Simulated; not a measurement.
# Structure of SnTe

SnTe (space group I4̄2m, No. 121), with a = 5.948 Å and c = 16.910 Å. The picture shows the structure after relaxing cell and atoms with PBEsol.

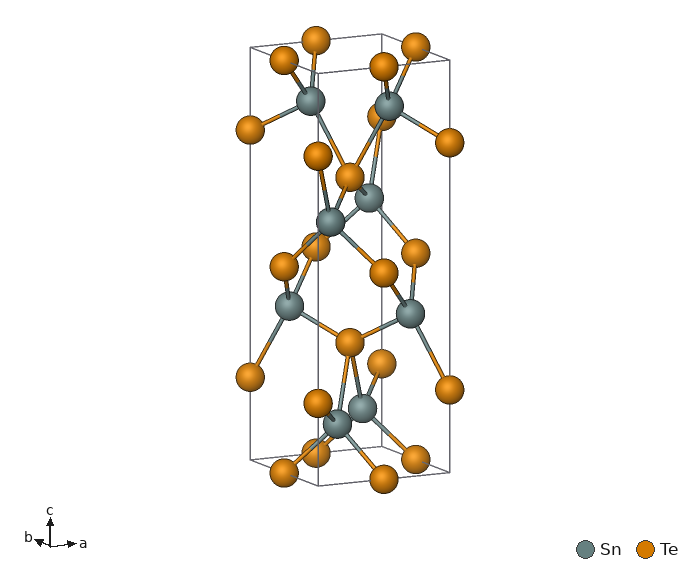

Thin lines mark the conventional cell.

Each Sn has four Te neighbours, three at 2.88–2.97 Å and one at 3.44 Å. Each Te is bound to four Sn. The bonds link all atoms into one three-dimensional net.

With 8 formula units in a cell of 598.2 Å³ the density is 5.47 g/cm³. This is not the usual form of SnTe, which has the space group Fm3̄m.

Measured cost: 57 s on 4 threads of Intel Xeon 6975P-C (Granite Rapids), shared host (cell relaxation, PBEsol, SnTe, 8 atoms, k-mesh 8×8×8, cutoff 420 eV).
